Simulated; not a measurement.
# BH3 (triplet): PBE, BLYP, r2SCAN, B97M-V, PBE0, B3LYP over vertical spin and charge gaps, def2-QZVPP

How well do these functionals follow the top wave-function level for BH3 (triplet) over vertical spin and charge gaps?

The runs use an electronic-structure code, Gaussian basis; def2-QZVPP, all electrons in the functionals.

To be run: PBE, BLYP, r2SCAN, B97M-V, PBE0, B3LYP, at charge 0, triplet; charge 0, singlet; charge 0, quintet; charge 1, doublet; charge 1, quartet.

2 further runs of the same task are left out: 2 set aside as unsound or not needed.

### 1 The system

The geometry is a PBE0/def2-TZVP stationary point (not a proven minimum).

4 atoms, charge 0, spin multiplicity 3.

Atoms are counted from 1 here; the program's logs count them from 0.

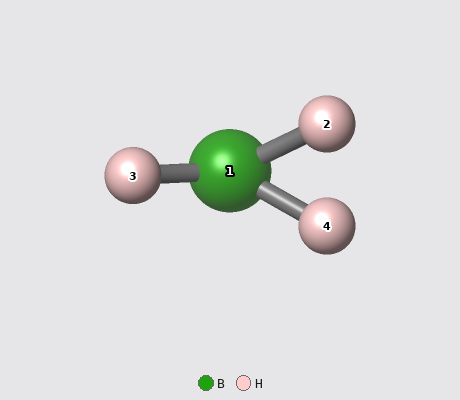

The structure; boron green, hydrogen pink; atoms are numbered from 1 in the order of the file.

Geometry (Å):

```xyz
4
BH3
B    -0.11489    0.00001    0.08905
H     0.31142    0.53909   -0.99189
H     0.60949   -0.00005    1.02862
H     0.31134   -0.53913   -0.99189
```

No dispersion term is added; B97M-V holds VV10 nonlocal correlation. B3LYP takes the VWN-RPA correlation.

The geometry shown and the zero of energy belong to the point charge 0, triplet. The yardstick, UCCSD(T), and other wave-function levels (R restricted, U unrestricted, valence and pair active spaces) come from earlier runs.

### 2 PBE, charge 0, triplet

in.yaml

```yaml
crystal:
  periodic: [false, false, false]
  atoms:
    - {symbol: B, position_ang: [-0.114887, 0.000009, 0.089052]}
    - {symbol: H, position_ang: [0.311423, 0.539087, -0.991887]}
    - {symbol: H, position_ang: [0.609492, -0.000048, 1.028622]}
    - {symbol: H, position_ang: [0.311340, -0.539134, -0.991888]}
basis:
  gaussian: {orbitals: "def2-QZVPP.json"}
magnetization: {spin_polarized: true, initial_magnetization: 2}
hamiltonian: {xc: {name: PBE}}
output: {orbitals: {seedname: orbitals}}
```

Run with:

```
dft run in.yaml --threads 1 --pin off --events-out ev --progress --plain --max-ram 2393MiB
```

The program printed:

```text
Functional definition: PBE
  name "PBE"
  cite "Perdew, Burke & Ernzerhof, Phys. Rev. Lett. 77, 3865 (1996) doi:10.1103/PhysRevLett.77.3865"
  parent pbe
  parameter kappa = 0.804
  parameter beta = 0.06672455060314922
  exchange = pbe_x(kappa = kappa, mu = beta*pi^2/3)
  correlation = pbe_c(beta = beta)
391 factors; their error is unknown
mean field evaluation 1: about -717.3248 eV, gradient 1.6e1 eV
mean field evaluation 2: about -717.5058 eV, gradient 1.5e1 eV
mean field evaluation 4: about -719.1976 eV, gradient 4.1e-1 eV
mean field evaluation 8: about -719.1960 eV, gradient 6.2e-3 eV
mean field -719.19597626 eV, -26.4299646390 hartree, gradient 3.4e-5 eV, S^2 2.003237; 0 other end points of the search recorded, 0 dependent functions left out
reference -719.19602472 eV, -26.4299664198 hartree; 5, 3 occupied and 142, 144 virtual orbitals, 391 factors
Total energy: -719.19602472 eV, -26.4299664198 hartree
```

It took 1.6 s on 1 thread of Arm Neoverse V1, shared host.

From the report: ⟨S²⟩ of the determinant 2.003 (pure triplet: 2.00).

### 3 PBE, charge 0, singlet

in.yaml: that of step 2 with these lines changed.

```diff
@@ -9,3 +9,3 @@
   gaussian: {orbitals: "def2-QZVPP.json"}
-magnetization: {spin_polarized: true, initial_magnetization: 2}
+magnetization: {spin_polarized: true, initial_magnetization: 0}
 hamiltonian: {xc: {name: PBE}}
```

The command is unchanged.

The program printed, cut to the lines that bear on the results:

```text
Functional definition: PBE
  name "PBE"
  cite "Perdew, Burke & Ernzerhof, Phys. Rev. Lett. 77, 3865 (1996) doi:10.1103/PhysRevLett.77.3865"
  parent pbe
[...]
391 factors; their error is unknown
[...]
mean field -719.06644675 eV, -26.4252045174 hartree, gradient 1.6e-5 eV, S^2 0.747191; 10 other end points of the search recorded, 0 dependent functions left out
reference -719.06649058 eV, -26.4252061279 hartree; 4, 4 occupied and 143, 143 virtual orbitals, 391 factors
Total energy: -719.06649058 eV, -26.4252061279 hartree
```

Wall time 9 s (1 thread of Arm Neoverse V1, shared host).

From the report: ⟨S²⟩ of the determinant 0.747 (pure singlet: 0.00). The determinant is far from a pure spin state, so its energy mixes those of several spin states (harmless only where they are near-degenerate, as at dissociation).

From charge 0, triplet: +0.130 eV.

### 4 PBE, charge 0, quintet

in.yaml: that of step 3 with these lines changed.

```diff
@@ -9,3 +9,3 @@
   gaussian: {orbitals: "def2-QZVPP.json"}
-magnetization: {spin_polarized: true, initial_magnetization: 0}
+magnetization: {spin_polarized: true, initial_magnetization: 4}
 hamiltonian: {xc: {name: PBE}}
```

The command is unchanged.

The program printed, cut to the lines that bear on the results:

```text
Functional definition: PBE
  name "PBE"
  cite "Perdew, Burke & Ernzerhof, Phys. Rev. Lett. 77, 3865 (1996) doi:10.1103/PhysRevLett.77.3865"
  parent pbe
[...]
391 factors; their error is unknown
[...]
mean field -709.41834750 eV, -26.0706434098 hartree, gradient 2.9e-5 eV, S^2 6.000818; 5 other end points of the search recorded, 0 dependent functions left out
reference -709.41839298 eV, -26.0706450808 hartree; 6, 2 occupied and 141, 145 virtual orbitals, 391 factors
Total energy: -709.41839298 eV, -26.0706450808 hartree
```

It took 5.5 s on 1 thread of Arm Neoverse V1, shared host.

From the report: ⟨S²⟩ of the determinant 6.001 (pure quintet: 6.00).

From charge 0, triplet: +9.778 eV.

### 5 PBE, charge 1, doublet

in.yaml: that of step 4 with these lines changed.

```diff
@@ -9,3 +9,4 @@
   gaussian: {orbitals: "def2-QZVPP.json"}
-magnetization: {spin_polarized: true, initial_magnetization: 4}
+total_charge: 1
+magnetization: {spin_polarized: true, initial_magnetization: 1}
 hamiltonian: {xc: {name: PBE}}
```

The command is unchanged.

The program printed, cut to the lines that bear on the results:

```text
Functional definition: PBE
  name "PBE"
  cite "Perdew, Burke & Ernzerhof, Phys. Rev. Lett. 77, 3865 (1996) doi:10.1103/PhysRevLett.77.3865"
  parent pbe
[...]
391 factors; their error is unknown
[...]
mean field -709.72407503 eV, -26.0818786890 hartree, gradient 2.9e-5 eV, S^2 0.756071; 4 other end points of the search recorded, 0 dependent functions left out
reference -709.72411000 eV, -26.0818799743 hartree; 4, 3 occupied and 143, 144 virtual orbitals, 391 factors
Total energy: -709.72411000 eV, -26.0818799743 hartree
```

Run time: 3.1 s. Hardware: 1 thread of Arm Neoverse V1, shared host.

From the report: ⟨S²⟩ of the determinant 0.756 (pure doublet: 0.75).

From charge 0, triplet: +9.472 eV.

### 6 PBE, charge 1, quartet

in.yaml: that of step 5 with these lines changed.

```diff
@@ -10,3 +10,3 @@
 total_charge: 1
-magnetization: {spin_polarized: true, initial_magnetization: 1}
+magnetization: {spin_polarized: true, initial_magnetization: 3}
 hamiltonian: {xc: {name: PBE}}
```

Same command.

The program printed, cut to the lines that bear on the results:

```text
Functional definition: PBE
  name "PBE"
  cite "Perdew, Burke & Ernzerhof, Phys. Rev. Lett. 77, 3865 (1996) doi:10.1103/PhysRevLett.77.3865"
  parent pbe
[...]
391 factors; their error is unknown
[...]
mean field -705.39347062 eV, -25.9227319123 hartree, gradient 3.3e-5 eV, S^2 3.750928; 0 other end points of the search recorded, 0 dependent functions left out
reference -705.39351377 eV, -25.9227334980 hartree; 5, 2 occupied and 142, 145 virtual orbitals, 391 factors
Total energy: -705.39351377 eV, -25.9227334980 hartree
```

It took 1.6 s on 1 thread of Arm Neoverse V1, shared host.

From the report: ⟨S²⟩ of the determinant 3.751 (pure quartet: 3.75).

From charge 0, triplet: +13.803 eV.

### 7 BLYP, charge 0, triplet

in.yaml: that of step 6 with these lines changed.

```diff
@@ -9,5 +9,3 @@
   gaussian: {orbitals: "def2-QZVPP.json"}
-total_charge: 1
-magnetization: {spin_polarized: true, initial_magnetization: 3}
-hamiltonian: {xc: {name: PBE}}
-output: {orbitals: {seedname: orbitals}}
+magnetization: {spin_polarized: true, initial_magnetization: 2}
+hamiltonian: {xc: {name: BLYP}}
```

The command is unchanged.

The program printed, cut to the lines that bear on the results:

```text
Functional definition: BLYP
  name "BLYP"
  cite "Becke, Phys. Rev. A 38, 3098 (1988) doi:10.1103/PhysRevA.38.3098"
  cite "Lee, Yang & Parr, Phys. Rev. B 37, 785 (1988) doi:10.1103/PhysRevB.37.785"
[...]
391 factors; their error is unknown
[...]
mean field -719.95485753 eV, -26.4578530114 hartree, gradient 3.2e-5 eV, S^2 2.002278; 0 other end points of the search recorded, 0 dependent functions left out
reference -719.95514603 eV, -26.4578636135 hartree; 5, 3 occupied and 142, 144 virtual orbitals, 391 factors
Total energy: -719.95514603 eV, -26.4578636135 hartree
```

It took 1.6 s on 1 thread of Arm Neoverse V1, shared host.

From the report: ⟨S²⟩ of the determinant 2.002 (pure triplet: 2.00).

### 8 BLYP, charge 0, singlet

in.yaml: that of step 7 with these lines changed.

```diff
@@ -9,3 +9,3 @@
   gaussian: {orbitals: "def2-QZVPP.json"}
-magnetization: {spin_polarized: true, initial_magnetization: 2}
+magnetization: {spin_polarized: true, initial_magnetization: 0}
 hamiltonian: {xc: {name: BLYP}}
```

The command is unchanged.

The program printed, cut to the lines that bear on the results:

```text
Functional definition: BLYP
  name "BLYP"
  cite "Becke, Phys. Rev. A 38, 3098 (1988) doi:10.1103/PhysRevA.38.3098"
  cite "Lee, Yang & Parr, Phys. Rev. B 37, 785 (1988) doi:10.1103/PhysRevB.37.785"
[...]
391 factors; their error is unknown
[...]
mean field -719.94680476 eV, -26.4575570773 hartree, gradient 1.7e-5 eV, S^2 0.702984; 10 other end points of the search recorded, 0 dependent functions left out
reference -719.94708836 eV, -26.4575674997 hartree; 4, 4 occupied and 143, 143 virtual orbitals, 391 factors
Total energy: -719.94708836 eV, -26.4575674997 hartree
```

It took 10 s on 1 thread of Arm Neoverse V1, shared host.

From the report: ⟨S²⟩ of the determinant 0.703 (pure singlet: 0.00). The determinant is far from a pure spin state, so its energy mixes those of several spin states (harmless only where they are near-degenerate, as at dissociation).

From charge 0, triplet: +0.008 eV.

### 9 BLYP, charge 0, quintet

in.yaml: that of step 8 with these lines changed.

```diff
@@ -9,3 +9,3 @@
   gaussian: {orbitals: "def2-QZVPP.json"}
-magnetization: {spin_polarized: true, initial_magnetization: 0}
+magnetization: {spin_polarized: true, initial_magnetization: 4}
 hamiltonian: {xc: {name: BLYP}}
```

The command is unchanged.

The program printed, cut to the lines that bear on the results:

```text
Functional definition: BLYP
  name "BLYP"
  cite "Becke, Phys. Rev. A 38, 3098 (1988) doi:10.1103/PhysRevA.38.3098"
  cite "Lee, Yang & Parr, Phys. Rev. B 37, 785 (1988) doi:10.1103/PhysRevB.37.785"
[...]
391 factors; their error is unknown
[...]
mean field -709.91681580 eV, -26.0889617817 hartree, gradient 2.8e-5 eV, S^2 6.000960; 5 other end points of the search recorded, 0 dependent functions left out
reference -709.91710855 eV, -26.0889725402 hartree; 6, 2 occupied and 141, 145 virtual orbitals, 391 factors
Total energy: -709.91710855 eV, -26.0889725402 hartree
```

Run time: 5.5 s. Hardware: 1 thread of Arm Neoverse V1, shared host.

From the report: ⟨S²⟩ of the determinant 6.001 (pure quintet: 6.00).

From charge 0, triplet: +10.038 eV.

### 10 BLYP, charge 1, doublet

in.yaml: that of step 9 with these lines changed.

```diff
@@ -9,3 +9,4 @@
   gaussian: {orbitals: "def2-QZVPP.json"}
-magnetization: {spin_polarized: true, initial_magnetization: 4}
+total_charge: 1
+magnetization: {spin_polarized: true, initial_magnetization: 1}
 hamiltonian: {xc: {name: BLYP}}
```

Same command.

The program printed, cut to the lines that bear on the results:

```text
Functional definition: BLYP
  name "BLYP"
  cite "Becke, Phys. Rev. A 38, 3098 (1988) doi:10.1103/PhysRevA.38.3098"
  cite "Lee, Yang & Parr, Phys. Rev. B 37, 785 (1988) doi:10.1103/PhysRevB.37.785"
[...]
391 factors; their error is unknown
[...]
mean field -710.70090774 eV, -26.1177766290 hartree, gradient 2.0e-5 eV, S^2 0.754693; 4 other end points of the search recorded, 0 dependent functions left out
reference -710.70114603 eV, -26.1177853862 hartree; 4, 3 occupied and 143, 144 virtual orbitals, 391 factors
Total energy: -710.70114603 eV, -26.1177853862 hartree
```

It took 3.7 s on 1 thread of Arm Neoverse V1, shared host.

From the report: ⟨S²⟩ of the determinant 0.755 (pure doublet: 0.75).

From charge 0, triplet: +9.254 eV.

### 11 BLYP, charge 1, quartet

in.yaml: that of step 10 with these lines changed.

```diff
@@ -10,3 +10,3 @@
 total_charge: 1
-magnetization: {spin_polarized: true, initial_magnetization: 1}
+magnetization: {spin_polarized: true, initial_magnetization: 3}
 hamiltonian: {xc: {name: BLYP}}
```

Launched as before.

The program printed, cut to the lines that bear on the results:

```text
Functional definition: BLYP
  name "BLYP"
  cite "Becke, Phys. Rev. A 38, 3098 (1988) doi:10.1103/PhysRevA.38.3098"
  cite "Lee, Yang & Parr, Phys. Rev. B 37, 785 (1988) doi:10.1103/PhysRevB.37.785"
[...]
391 factors; their error is unknown
[...]
mean field -706.08962155 eV, -25.9483149872 hartree, gradient 4.3e-5 eV, S^2 3.751093; 0 other end points of the search recorded, 0 dependent functions left out
reference -706.08987265 eV, -25.9483242151 hartree; 5, 2 occupied and 142, 145 virtual orbitals, 391 factors
Total energy: -706.08987265 eV, -25.9483242151 hartree
```

It took 1.9 s on 1 thread of Arm Neoverse V1, shared host.

From the report: ⟨S²⟩ of the determinant 3.751 (pure quartet: 3.75).

From charge 0, triplet: +13.865 eV.

### 12 r2SCAN, charge 0, triplet

in.yaml: that of step 11 with these lines changed.

```diff
@@ -9,4 +9,3 @@
   gaussian: {orbitals: "def2-QZVPP.json"}
-total_charge: 1
-magnetization: {spin_polarized: true, initial_magnetization: 3}
-hamiltonian: {xc: {name: BLYP}}
+magnetization: {spin_polarized: true, initial_magnetization: 2}
+hamiltonian: {xc: {name: r2SCAN}}
```

Same command.

The program printed, cut to the lines that bear on the results:

```text
Functional definition: r2SCAN
  name "r2SCAN"
  cite "Furness, Kaplan, Ning, Perdew & Sun, J. Phys. Chem. Lett. 11, 8208 (2020) doi:10.1021/acs.jpclett.0c02405"
  cite "Furness, Kaplan, Ning, Perdew & Sun, J. Phys. Chem. Lett. 11, 9248 (2020) doi:10.1021/acs.jpclett.0c03077"
  parent r2scan
[...]
391 factors; their error is unknown
[...]
mean field -720.15477357 eV, -26.4651997903 hartree, gradient 5.4e-5 eV, S^2 2.005662; 0 other end points of the search recorded, 0 dependent functions left out
reference -720.15479234 eV, -26.4652004801 hartree; 5, 3 occupied and 142, 144 virtual orbitals, 391 factors
Total energy: -720.15479234 eV, -26.4652004801 hartree
```

Run time: 2.7 s. Hardware: 1 thread of Arm Neoverse V1, shared host.

From the report: ⟨S²⟩ of the determinant 2.006 (pure triplet: 2.00).

### 13 r2SCAN, charge 0, singlet

in.yaml: that of step 12 with these lines changed.

```diff
@@ -9,3 +9,3 @@
   gaussian: {orbitals: "def2-QZVPP.json"}
-magnetization: {spin_polarized: true, initial_magnetization: 2}
+magnetization: {spin_polarized: true, initial_magnetization: 0}
 hamiltonian: {xc: {name: r2SCAN}}
```

Launched as before.

The program printed, cut to the lines that bear on the results:

```text
Functional definition: r2SCAN
  name "r2SCAN"
  cite "Furness, Kaplan, Ning, Perdew & Sun, J. Phys. Chem. Lett. 11, 8208 (2020) doi:10.1021/acs.jpclett.0c02405"
  cite "Furness, Kaplan, Ning, Perdew & Sun, J. Phys. Chem. Lett. 11, 9248 (2020) doi:10.1021/acs.jpclett.0c03077"
  parent r2scan
[...]
391 factors; their error is unknown
[...]
mean field -719.97280243 eV, -26.4585124743 hartree, gradient 3.7e-6 eV, S^2 0.815544; 6 other end points of the search recorded, 0 dependent functions left out
reference -719.97282071 eV, -26.4585131461 hartree; 4, 4 occupied and 143, 143 virtual orbitals, 391 factors
Total energy: -719.97282071 eV, -26.4585131461 hartree
```

It took 15 s on 1 thread of Arm Neoverse V1, shared host.

From the report: ⟨S²⟩ of the determinant 0.816 (pure singlet: 0.00). The determinant is far from a pure spin state, so its energy mixes those of several spin states (harmless only where they are near-degenerate, as at dissociation).

From charge 0, triplet: +0.182 eV.

### 14 r2SCAN, charge 0, quintet

in.yaml: that of step 13 with these lines changed.

```diff
@@ -9,3 +9,3 @@
   gaussian: {orbitals: "def2-QZVPP.json"}
-magnetization: {spin_polarized: true, initial_magnetization: 0}
+magnetization: {spin_polarized: true, initial_magnetization: 4}
 hamiltonian: {xc: {name: r2SCAN}}
```

Launched as before.

The program printed, cut to the lines that bear on the results:

```text
Functional definition: r2SCAN
  name "r2SCAN"
  cite "Furness, Kaplan, Ning, Perdew & Sun, J. Phys. Chem. Lett. 11, 8208 (2020) doi:10.1021/acs.jpclett.0c02405"
  cite "Furness, Kaplan, Ning, Perdew & Sun, J. Phys. Chem. Lett. 11, 9248 (2020) doi:10.1021/acs.jpclett.0c03077"
  parent r2scan
[...]
391 factors; their error is unknown
[...]
mean field -710.33565098 eV, -26.1043536907 hartree, gradient 2.1e-5 eV, S^2 6.001825; 4 other end points of the search recorded, 0 dependent functions left out
reference -710.33566975 eV, -26.1043543804 hartree; 6, 2 occupied and 141, 145 virtual orbitals, 391 factors
Total energy: -710.33566975 eV, -26.1043543804 hartree
```

Run time: 7.5 s. Hardware: 1 thread of Arm Neoverse V1, shared host.

From the report: ⟨S²⟩ of the determinant 6.002 (pure quintet: 6.00).

From charge 0, triplet: +9.819 eV.

### 15 r2SCAN, charge 1, doublet

in.yaml: that of step 14 with these lines changed.

```diff
@@ -9,3 +9,4 @@
   gaussian: {orbitals: "def2-QZVPP.json"}
-magnetization: {spin_polarized: true, initial_magnetization: 4}
+total_charge: 1
+magnetization: {spin_polarized: true, initial_magnetization: 1}
 hamiltonian: {xc: {name: r2SCAN}}
```

Same command.

The program printed, cut to the lines that bear on the results:

```text
Functional definition: r2SCAN
  name "r2SCAN"
  cite "Furness, Kaplan, Ning, Perdew & Sun, J. Phys. Chem. Lett. 11, 8208 (2020) doi:10.1021/acs.jpclett.0c02405"
  cite "Furness, Kaplan, Ning, Perdew & Sun, J. Phys. Chem. Lett. 11, 9248 (2020) doi:10.1021/acs.jpclett.0c03077"
  parent r2scan
[...]
391 factors; their error is unknown
[...]
mean field -710.58389150 eV, -26.1134763616 hartree, gradient 5.1e-5 eV, S^2 0.763910; 1 other end points of the search recorded, 0 dependent functions left out
reference -710.58390255 eV, -26.1134767675 hartree; 4, 3 occupied and 143, 144 virtual orbitals, 391 factors
Total energy: -710.58390255 eV, -26.1134767675 hartree
```

Wall time 3.2 s (1 thread of Arm Neoverse V1, shared host).

From the report: ⟨S²⟩ of the determinant 0.764 (pure doublet: 0.75).

From charge 0, triplet: +9.571 eV.

### 16 r2SCAN, charge 1, quartet

in.yaml: that of step 15 with these lines changed.

```diff
@@ -10,3 +10,3 @@
 total_charge: 1
-magnetization: {spin_polarized: true, initial_magnetization: 1}
+magnetization: {spin_polarized: true, initial_magnetization: 3}
 hamiltonian: {xc: {name: r2SCAN}}
```

Same command.

The program printed, cut to the lines that bear on the results:

```text
Functional definition: r2SCAN
  name "r2SCAN"
  cite "Furness, Kaplan, Ning, Perdew & Sun, J. Phys. Chem. Lett. 11, 8208 (2020) doi:10.1021/acs.jpclett.0c02405"
  cite "Furness, Kaplan, Ning, Perdew & Sun, J. Phys. Chem. Lett. 11, 9248 (2020) doi:10.1021/acs.jpclett.0c03077"
  parent r2scan
[...]
391 factors; their error is unknown
[...]
mean field -706.41227074 eV, -25.9601721263 hartree, gradient 1.5e-5 eV, S^2 3.751585; 0 other end points of the search recorded, 0 dependent functions left out
reference -706.41228393 eV, -25.9601726110 hartree; 5, 2 occupied and 142, 145 virtual orbitals, 391 factors
Total energy: -706.41228393 eV, -25.9601726110 hartree
```

Wall time 3 s (1 thread of Arm Neoverse V1, shared host).

From the report: ⟨S²⟩ of the determinant 3.752 (pure quartet: 3.75).

From charge 0, triplet: +13.743 eV.

### 17 B97M-V, charge 0, triplet

in.yaml: that of step 16 with these lines changed.

```diff
@@ -9,4 +9,3 @@
   gaussian: {orbitals: "def2-QZVPP.json"}
-total_charge: 1
-magnetization: {spin_polarized: true, initial_magnetization: 3}
-hamiltonian: {xc: {name: r2SCAN}}
+magnetization: {spin_polarized: true, initial_magnetization: 2}
+hamiltonian: {xc: {name: B97M-V}}
```

Launched as before.

The program printed, cut to the lines that bear on the results:

```text
Functional definition: B97M-V
  name "B97M-V"
  cite "Mardirossian & Head-Gordon, J. Chem. Phys. 142, 074111 (2015) doi:10.1063/1.4907719"
  cite "Becke, J. Chem. Phys. 107, 8554 (1997) doi:10.1063/1.475007"
  cite "Vydrov & Van Voorhis, J. Chem. Phys. 133, 244103 (2010) doi:10.1063/1.3521275"
  # Of w^i u^j: cxij and so on, Table III.
[...]
  gx(w, u) = cx00 + cx01*u + cx02*u^2 + (cx10 + cx11*u)*w
[...]
  gos(w, u) = cos00 + cos01*u + cos03*u^3 + cos10*w + cos32*w^3*u^2
[...]
      + integral(e_c_pw_mod_opposite_spin*gos(b97_w_opposite, b97_u_opposite)) + vv10(b, c)
391 factors; their error is unknown
[...]
mean field -720.74200331 eV, -26.4867800850 hartree, gradient 3.3e-5 eV, S^2 2.004236; 0 other end points of the search recorded, 0 dependent functions left out
reference -720.74207225 eV, -26.4867826187 hartree; 5, 3 occupied and 142, 144 virtual orbitals, 391 factors
Total energy: -720.74207225 eV, -26.4867826187 hartree
```

It took 7.5 s on 1 thread of Arm Neoverse V1, shared host.

From the report: ⟨S²⟩ of the determinant 2.004 (pure triplet: 2.00).

[end of part 1 of 2]
